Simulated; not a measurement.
# Optical spectrum of WSeS (model structure), level by level

Aim: to see which settings the spectrum of WSeS (model structure) depends on, and what each costs. The cell was made here by substitution or stacking, whether or not such a phase is known.

Main program and level: unnamed code; DFT, PBE, plane-wave PAW, default files, scalar-relativistic, independent-particle optical response without local fields.

In doubt: masses and optical values from hybrid runs of this build are listed as unsure, which bears on optical spectra.

## 1. The structure

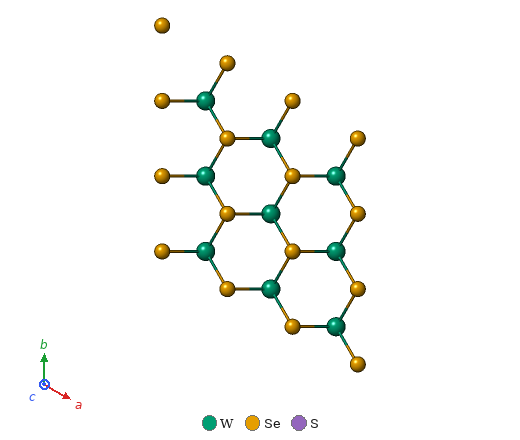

The starting structure, seen from above (tungsten teal, selenium orange, sulfur purple). 3×3×1 cells are drawn. Bonds to atoms that aren't drawn are left out. S lies hidden behind other atoms in this view. Some periodic images of atoms are drawn too.

The cell holds 3 atoms: 1 W, 1 Se and 1 S. Cell: a = 3.299 Å, b = 3.299 Å, c = 30.264 Å, α = 90.0°, β = 90.0°, γ = 120.0°. The S of the upper face replaced by Se in a single layer of WS2. Vacuum lies along c. The height across the vacuum is the one that the program set for its solve, not the one typed.

As a file:

```cif
data_structure
_symmetry_space_group_name_H-M 'P 1'
_symmetry_Int_Tables_number 1
_cell_length_a 3.2990
_cell_length_b 3.2990
_cell_length_c 30.2642
_cell_angle_alpha 90.000
_cell_angle_beta 90.000
_cell_angle_gamma 120.000
_cell_volume 285.26
loop_
_atom_site_label
_atom_site_type_symbol
_atom_site_fract_x
_atom_site_fract_y
_atom_site_fract_z
_atom_site_occupancy
W1 W 0.66667 0.33333 0.31587 1
Se2 Se 0.00000 0.00000 0.36926 1
S3 S 0.00000 0.00000 0.26247 1
```

## 2. Relaxation

The structure was built or cut out here, so it is relaxed before any spectrum is computed.

This step: DFT, PBE, plane-wave PAW, default files, scalar-relativistic, relaxation.

The input, input.yaml:

```yaml
crystal:
  lattice:
    - [3.2990472, 0.0, 0.0]
    - [-1.6495236, 2.85705868, 0.0]
    - [0.0, 0.0, 19.11892362]
  atoms:
    - { symbol: W, position: [0.66666667, 0.33333333, 0.5] }
    - { symbol: Se, position: [0.0, 0.0, 0.58452647] }
    - { symbol: S, position: [0.0, 0.0, 0.41547353] }
  periodic: [true, true, false]
kpoints:
  mp_grid: { grid: [9, 9, 1] }
scf:
  occupations: { method: fermi_dirac, width: 0.05 }
hamiltonian:
  xc: pbe
  pseudopotentials: { kind: paw }
output:
  forces: true
  stress: true
relax:
  f_tol: 0.02
  max_steps: 50
  cell: {}
```

Started as:

```bash
$ dft run input.yaml --threads 4 --pin off --max-ram 8192MiB --backend cpu --events-out ev --progress --plain --runs-dir out
```

Numbers of over 12 decimals in the logs are rounded to 6 here.

Output:

```text
[...]
F+E_penalty+E_count = -16758.01820626 eV   max|allowed force component| = 7.987e-3 eV/Å   (the final SCF, on the basis selected at the relaxed cell)
  cell:  # Å, volume = 277.1361 Å³
    - [3.251745, 0, 0]
    - [-1.625873, 2.816094, 0]
    - [0, 0, 30.264220]
  atoms:
    - { symbol: W, position: [0.666667, 0.333333, 0.313933] }
    - { symbol: Se, position: [4.934324549294137e-17, -4.7287277120297695e-17, 0.370540] }
    - { symbol: S, position: [4.934324549294137e-17, -4.7287277120297695e-17, 0.263127] }
[key lines of the parts left out:]
SCF converged after 7 iterations
Free energy (F): -16758.018206 eV
Fermi energy:    -4.570284 eV
P = ½ c Tr σ = 0.0312 N/m
```

It took 12 s on 4 threads of Intel Xeon Platinum 8375C at 2.90GHz (Ice Lake), shared host; peak memory 0.65 GiB.

With the open boundary the program solves in a cell lengthened to 30.3 Å along the normal; volumes below are of that cell.

The steps of the relaxation:

```
step  energy less that of the first step (eV)  largest force component (eV/Å)  volume (Å³)
   1                                   0.0000                          2.4922       285.26
   2                                  -0.0762                          1.6429       274.92
   3                                  -0.1278                          0.0886       278.02
   4                                  -0.1284                          0.0272       277.38
   5                                  -0.1284                          0.0081       277.14
  6*                                  -0.1281                          0.0080       277.14
```

Relaxation steps marked * repeat the geometry before them on a plane-wave basis chosen anew for their cell, so energy and pressure can jump there.

Forces are held to the 6 operations that the run works with; a distortion that breaks them can't arise in this run.

```
cell as run  before  after  change
      a (Å)   3.299  3.252  -1.4 %
      b (Å)   3.299  3.252  -1.4 %
```

The atoms that moved most (Å, along periodic axes as changes of fractional coordinates times the final cell, across vacuum about the mean position):

```
atom     dx     dy      dz  length
  W1  0.000  0.000  -0.059   0.059
 Se2  0.000  0.000   0.039   0.039
  S3  0.000  0.000   0.020   0.020
```

Final coordinates:

```cif
data_structure
_symmetry_space_group_name_H-M 'P 1'
_symmetry_Int_Tables_number 1
_cell_length_a 3.2517
_cell_length_b 3.2517
_cell_length_c 30.2642
_cell_angle_alpha 90.000
_cell_angle_beta 90.000
_cell_angle_gamma 120.000
_cell_volume 277.14
loop_
_atom_site_label
_atom_site_type_symbol
_atom_site_fract_x
_atom_site_fract_y
_atom_site_fract_z
_atom_site_occupancy
W1 W 0.66667 0.33333 0.31393 1
Se2 Se 0.00000 0.00000 0.37054 1
S3 S 0.00000 0.00000 0.26313 1
```

The relaxation ends with a largest force component of 0.0080 eV/Å.

## 3. Spectrum

The spectrum is a sum over vertical transitions between filled and empty bands at the fixed density, so many empty bands are needed.

This step: DFT, PBE, plane-wave PAW, default files, scalar-relativistic, independent-particle optical response without local fields.

The input, input.yaml:

```yaml
crystal:
  lattice:
    - [3.2517451307, 0.0, 0.0]
    - [-1.6258725654, 2.8160938898, 0.0]
    - [0.0, 0.0, 30.2642204952]
  atoms:
    - { symbol: W, position: [0.6666666667, 0.3333333333, 0.3139329017] }
    - { symbol: Se, position: [0.0, 0.0, 0.3705404012] }
    - { symbol: S, position: [0.0, 0.0, 0.2631270305] }
  periodic: [true, true, false]
kpoints:
  mp_grid: { grid: [9, 9, 1] }
scf:
  occupations: { method: fixed }
hamiltonian:
  xc: pbe
  pseudopotentials: { kind: paw }
output:
  optics:
    e_range: [0, 20]
    de: 0.05
    sigma: 0.15
    nscf_kmesh: { grid: [18, 18, 1] }
    bands: { spectra_wanted_up_to: 20 }
```

Output:

```text
[...]
Crystal: 3 atoms, lattice volume = 277.136 Å³
Basis set: ecut = 420 eV, 5525 PW (Γ)
Bands: 22, of which v1, the nominal top of the filled ones, is band 18 counted from 1 (17 counted from 0)
[...]
k-points: 12 of 81 (time reversal used)
[...]
SCF 1 converged in 12 iterations: F = -16758.018195 eV  dr2 = 2.20e-12
[...]
SCF converged after 12 iterations
Free energy (F): -16758.018195 eV
[...]
Fermi energy:    -5.423079 eV
[...]
(head of the table of spectra)
# eps_inf(xx yy zz) = 3.968738 3.968738 2.566729
# eps_inf_bands = all
# eps_inf_summed_bands(xx yy zz) = 3.960641 3.960641 2.559131
# eps_inf_completed(xx yy zz) = 3.968738 3.968738 2.566729
# k_sum = mesh_cells
# eps2_relative_error = 0.0007
# eps_inf_relative_error = 0.0039
# f_sum_n_eff(xx yy zz) = 23.478267 23.478267 23.588907 of n_electrons = 36.000000
# f_sum_n_eff_momentum_only(xx yy zz) = 22.122934 22.122934 22.205612
# n_bands = 101
# n_bands_set_by = photon_energy
# valid_up_to_ev = 27.842592
# evaluated_top_ev = 106.150000
# all_electron_strengths = true
# band_completion = completed
# lanczos_steps = 5
# wanted_up_to_ev = 20.000000
# change_inside_cells = 0.0003 (estimated)
```

It took 56 s on 4 threads; peak memory 1.7 GiB; 3.6 min of CPU time.

This step gave:

```
static polarisability along x                         : 7.150 Å
onset (0.5 % absorbance, or the direct gap if higher) : 1.700 eV
strongest absorbance peak                             : 4.035 eV
peak absorbance                                       : 19.90 %
least direct gap on the mesh                          : 1.700 eV
bands summed                                          : 101
spectra valid up to                                   : 27.84 eV
program's estimate of the k-sum error in Im epsilon   : 0.07 %
electrons in the f-sum                                : 23.48
```

The absorbance of the free sheet, E ∥ x or y has structure finer than the step of the table below, so its rows give means over 1 eV, whole bins alone (the curve runs from 0 to 20 eV). Peaks (eV: height): 3.0: 18.8, 4.0: 19.9, 5.3: 17.4, 6.4: 17.9, 7.0: 16.6, 8.2: 11.0, 10.8: 14.7.

The absorbance of the free sheet, E ∥ x or y by photon energy; means over each step:

```
photon energy (eV)  absorbance of the free sheet, E ∥ x or y (%)
                 1                                       0.00536
                 2                                          4.32
                 3                                          16.6
                 4                                          17.0
                 5                                          15.2
                 6                                          15.9
                 7                                          13.3
                 8                                          10.0
                 9                                          9.97
                10                                          12.2
                11                                          13.3
                12                                          10.7
                13                                          9.53
                14                                          7.81
                15                                          6.36
                16                                          5.56
                17                                          4.38
                18                                          3.08
                19                                          2.22
```

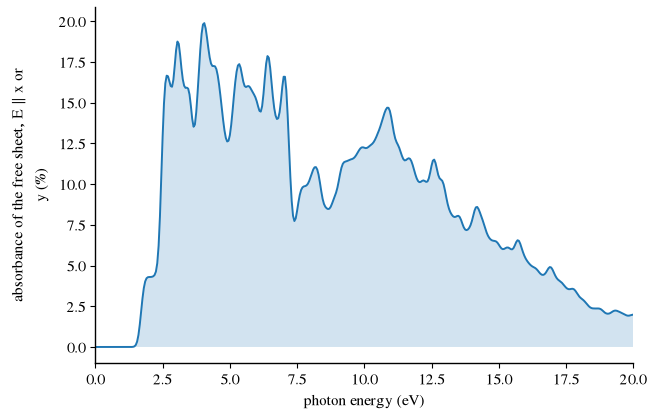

Absorbance of the free sheet, E ∥ x or y against photon energy.

## 4. Sum at the mesh points, 16×16×1

How good is the plain sum over mesh points?

input.yaml: that of step 3 with these lines changed.

```diff
@@ -22,3 +22,4 @@
     sigma: 0.15
-    nscf_kmesh: { grid: [18, 18, 1] }
+    nscf_kmesh: { grid: [16, 16, 1] }
+    kdotp_interpolation: "off"
     bands: { spectra_wanted_up_to: 20 }
```

Output:

```text
[...]
Crystal: 3 atoms, lattice volume = 277.136 Å³
Basis set: ecut = 420 eV, 5525 PW (Γ)
Bands: 22, of which v1, the nominal top of the filled ones, is band 18 counted from 1 (17 counted from 0)
[...]
k-points: 12 of 81 (time reversal used)
[...]
SCF 1 converged in 12 iterations: F = -16758.018195 eV  dr2 = 2.20e-12
[...]
SCF converged after 12 iterations
Free energy (F): -16758.018195 eV
[...]
Fermi energy:    -5.423079 eV
[...]
(head of the table of spectra)
# eps_inf(xx yy zz) = 3.968218 3.968218 2.566737
# eps_inf_bands = all
# eps_inf_summed_bands(xx yy zz) = 3.960127 3.960127 2.559146
# eps_inf_completed(xx yy zz) = 3.968218 3.968218 2.566737
# k_sum = mesh_points (output.optics.kdotp_interpolation: off)
# eps_inf_relative_error = 0.0025
# f_sum_n_eff(xx yy zz) = 23.471496 23.471496 23.583385 of n_electrons = 36.000000
# f_sum_n_eff_momentum_only(xx yy zz) = 22.124299 22.124299 22.205910
# n_bands = 101
# n_bands_set_by = photon_energy
# valid_up_to_ev = 27.970307
# evaluated_top_ev = 105.700000
# all_electron_strengths = true
# band_completion = completed
# lanczos_steps = 5
# wanted_up_to_ev = 20.000000
```

It took 30 s on 4 threads; peak memory 1.2 GiB.

Numbers from this step:

```
static polarisability along x : 7.149 Å
least direct gap on the mesh  : 1.826 eV
spectra valid up to           : 27.97 eV
electrons in the f-sum        : 23.47
```

The sum runs over mesh points 0.14 Å⁻¹ apart with no interpolation, so peaks are partly noise of the mesh and static values carry its error.

The absorbance of the free sheet has structure finer than the step of the table below, so its rows give means over 1 eV, whole bins alone (the curve runs from 0 to 20 eV). Peaks (eV: height): base run 3.0: 18.8, 4.0: 19.9, 5.3: 17.4, 6.4: 17.9, 7.0: 16.6, 8.2: 11.0, 10.8: 14.7; sum at the mesh points, 16×16×1 3.0: 18.7, 4.2: 19.8, 5.3: 19.2, 6.5: 18.0, 7.0: 17.6, 8.0: 11.2, 10.8: 15.9.

The runs together. Absorbance of the free sheet against photon energy; means over each step:

```
photon energy (eV)  base run (%)  sum at the mesh points, 16×16×1 (%)
                 1       0.00536                              0.00132
                 2          4.32                                 4.32
                 3          16.6                                 16.4
                 4          17.0                                 17.3
                 5          15.2                                 15.1
                 6          15.9                                 15.8
                 7          13.3                                 13.2
                 8          10.0                                 9.95
                 9          9.97                                 10.0
                10          12.2                                 12.2
                11          13.3                                 13.2
                12          10.7                                 10.7
                13          9.53                                 9.57
                14          7.81                                 7.77
                15          6.36                                 6.42
                16          5.56                                 5.53
                17          4.38                                 4.40
                18          3.08                                 3.07
                19          2.22                                 2.21
```

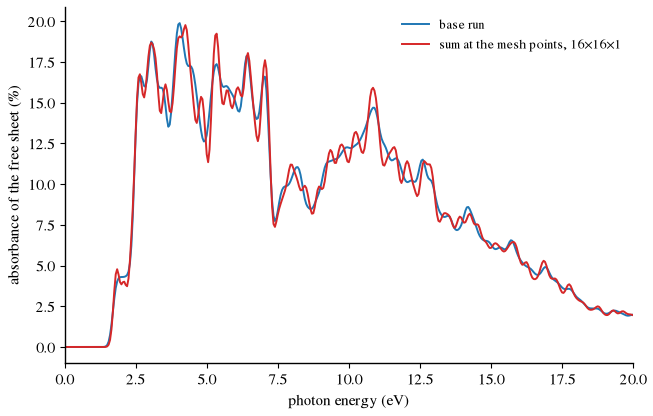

Absorbance of the free sheet against photon energy.

The static polarisability stays at 7.15 Å and the least direct gap goes from 1.70 to 1.83 eV, in 55 % of the base run's time.

## 5. Hybrid HSE06

With a share of exact exchange the empty bands move up; the electron-hole attraction is still left out at this level.

This step: DFT, HSE06, plane-wave PAW, default files, scalar-relativistic, independent-particle optical response without local fields.

input.yaml: that of step 4 with these lines changed.

```diff
@@ -11,7 +11,8 @@
 kpoints:
-  mp_grid: { grid: [9, 9, 1] }
+  mp_grid: { grid: [5, 5, 1] }
 scf:
   occupations: { method: fixed }
+  n_extra_bands: 16
 hamiltonian:
-  xc: pbe
+  xc: hse06
   pseudopotentials: { kind: paw }
@@ -22,4 +23,3 @@
     sigma: 0.15
-    nscf_kmesh: { grid: [16, 16, 1] }
-    kdotp_interpolation: "off"
-    bands: { spectra_wanted_up_to: 20 }
+    nscf_kmesh: { grid: [9, 9, 1] }
+    bands: scf
```

Output:

```text
[...]
Crystal: 3 atoms, lattice volume = 277.136 Å³
Basis set: ecut = 420 eV, 5525 PW (Γ)
Bands: 34, of which v1, the nominal top of the filled ones, is band 18 counted from 1 (17 counted from 0)
[...]
k-points: 5 of 25 (time reversal used)
[...]
SCF 4 converged in 4 iterations: F = -16760.991008 eV  dr2 = 7.08e-12
[...]
Free energy (F): -16760.991008 eV
[...]
Fermi energy:    -5.910088 eV
[...]
(head of the table of spectra)
# eps_inf(xx yy zz) = 3.282092 3.282092 2.235052
# eps_inf_bands = summed_by_request
# eps_inf_summed_bands(xx yy zz) = 3.282092 3.282092 2.235052
# k_sum = mesh_points (a hybrid's exchange is known at the k-points alone)
# f_sum_n_eff(xx yy zz) = 20.876578 20.876578 20.935771 of n_electrons = 36.000000
# f_sum_n_eff_momentum_only(xx yy zz) = 15.768132 15.768132 15.808729
# n_bands = 34
# valid_up_to_ev = 7.799061
# loss_band_truncation_warned_of = loss_summed_bands_xx loss_summed_bands_yy loss_summed_bands_zz
# evaluated_top_ev = 91.250000
# all_electron_strengths = true
```

Wall time 9.2 min (4 threads); peak memory 2.8 GiB; 33 min of CPU time.

Numbers from this step:

| Quantity | Value |
| --- | --- |
| static polarisability along x | 5.496 Å |
| least direct gap on the mesh | 2.160 eV |
| bands summed | 34 |
| spectra valid up to | 7.799 eV |
| electrons in the f-sum | 20.88 |

The sum runs over mesh points 0.25 Å⁻¹ apart with no interpolation, so peaks are partly noise of the mesh and static values carry its error.

The runs together. The absorbance of the free sheet by photon energy; read off at these points:

```
photon energy (eV)  base run (%)  hybrid HSE06 (%)
               1.0             0                 0
               2.0          4.30              2.05
               3.0          18.2              14.5
               4.0          19.8              9.49
               5.0          13.0              14.8
               5.4          17.1              17.2
               5.6          16.0              22.2
               6.0          15.1              15.1
               6.4          17.9              15.7
               6.6          15.4              22.9
               7.0          16.6              10.8
               8.0          10.4                 -
               9.0          9.78                 -
              10.0          12.2                 -
              11.0          14.1                 -
              12.0          10.2                 -
              13.0          9.62                 -
              14.0          7.73                 -
              15.0          6.29                 -
              16.0          5.44                 -
              17.0          4.75                 -
              18.0          3.09                 -
              19.0          2.06                 -
              20.0          1.99                 -
```

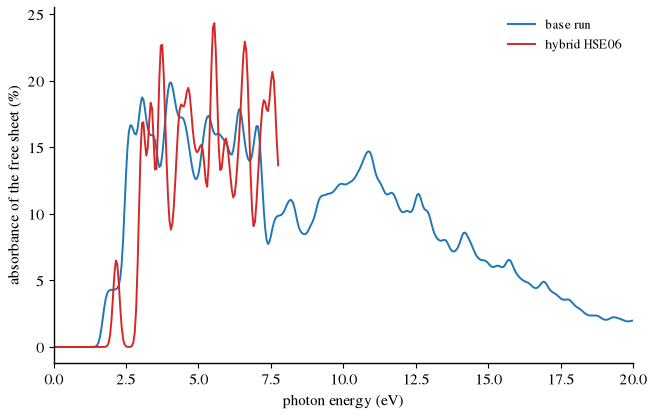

Absorbance of the free sheet against photon energy.

The static polarisability goes from 7.15 to 5.50 Å and the least direct gap goes from 1.70 to 2.16 eV, at 9.9 times the base run's time. Part of this change is the error of a sum at mesh points without interpolation, not the method.

[end of part 1 of 2]

[Logs are printed without paths, hosts, clocks, repeated set-up lines and the standing remarks that a program may print on its own settings, such as how far it seeks lower states.]

[Hosts, paths, dates, database ids (printed as entryN), source tags and the programs' standing remarks are cut or masked in the printed files.]
